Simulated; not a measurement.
# Atoms in LaRu₂Ge₂

LaRu₂Ge₂ (space group I4/mmm, No. 139), with a = 4.230 Å and c = 9.909 Å. Cell and atoms were relaxed with PBEsol with D3(BJ) dispersion.

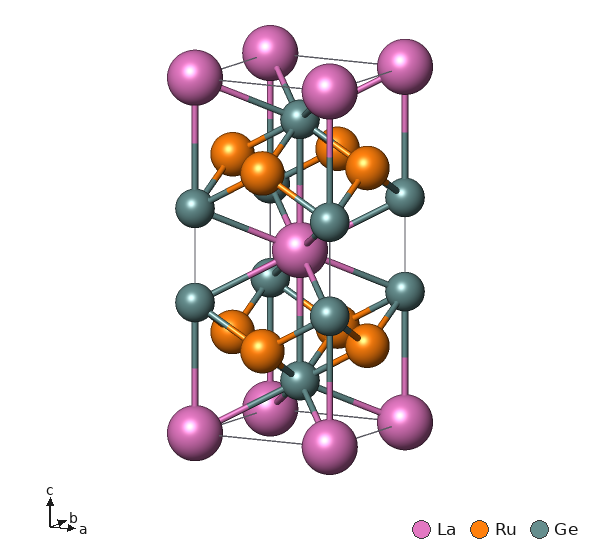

The picture shows more atoms than one cell owns: a corner is shared by eight cells, an edge by four and a face by two. That gives:

| element | place | drawn | share of each | atoms |
| --- | --- | --- | --- | --- |
| La | at a corner | 8 | 1/8 | 1 |
| La | inside | 1 | 1 | 1 |
| Ru | on a face | 8 | 1/2 | 4 |
| Ge | on an edge | 8 | 1/4 | 2 |
| Ge | inside | 2 | 1 | 2 |

So the cell holds 2 La, 4 Ru and 4 Ge, which is two formula units of LaRu₂Ge₂.

Its volume is 177.26 Å³ and the atoms in it weigh 972.61 u, so the density is 972.61 × 1.6605 / 177.26 = 9.11 g/cm³.

Whether LaRu₂Ge₂ takes this structure at room conditions isn't tested here.

The run (cell relaxation, PBEsol+D3(BJ), LaGe2Ru2, 5 atoms, k-mesh 10×10×10, cutoff 420 eV) took 42 s on 4 threads of Arm Neoverse V2, shared host.
